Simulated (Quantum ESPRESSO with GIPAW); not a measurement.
# Structure of MgH₂

MgH₂ in the tetragonal space group P4₂/mnm, a = 4.423 Å and c = 2.984 Å. The picture shows the structure after relaxing cell and atoms with PBE with D3(BJ) dispersion in Quantum ESPRESSO with GIPAW.

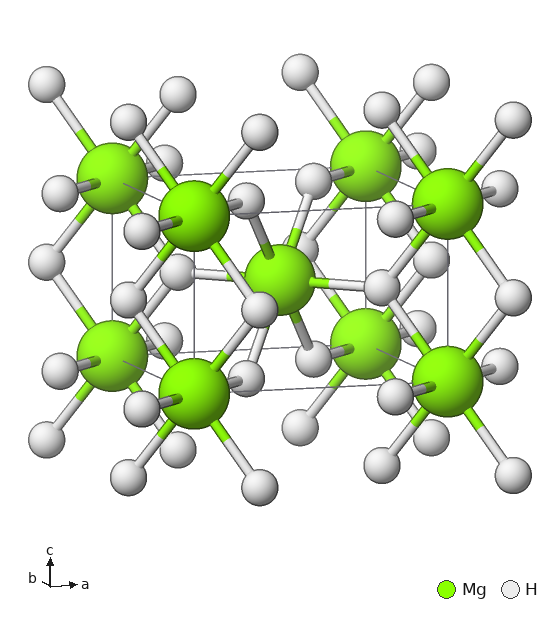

Thin lines mark the conventional cell. Atoms beyond the cell are drawn where they complete the neighbours of those inside.

## Exercises

1. By how many H atoms is Mg surrounded, and in which shape?
2. And seen from H: to which atoms is it bound?
3. Which formula do these two numbers give?

## Answers

1. Six H, at the corners of a distorted octahedron, 1.90–1.93 Å away.
2. To three Mg.
3. Each Mg has 6 bonds to H and each H has 3 to Mg, so there are 6/3 = 2 H for each Mg: MgH₂.

The relaxed cell's volume is 5.3 % smaller than the measured one.

Cost of the run (Quantum ESPRESSO's pw.x, cell relaxation, PBE-D3(BJ), MgH2, 6 atoms, k-mesh 4×4×6, cutoff 65 Ry): 49 s of wall time on 4 MPI ranks of Intel Xeon at 2.70GHz, shared host.

[This study's Quantum ESPRESSO runs used a patched development version (8.0dev).]
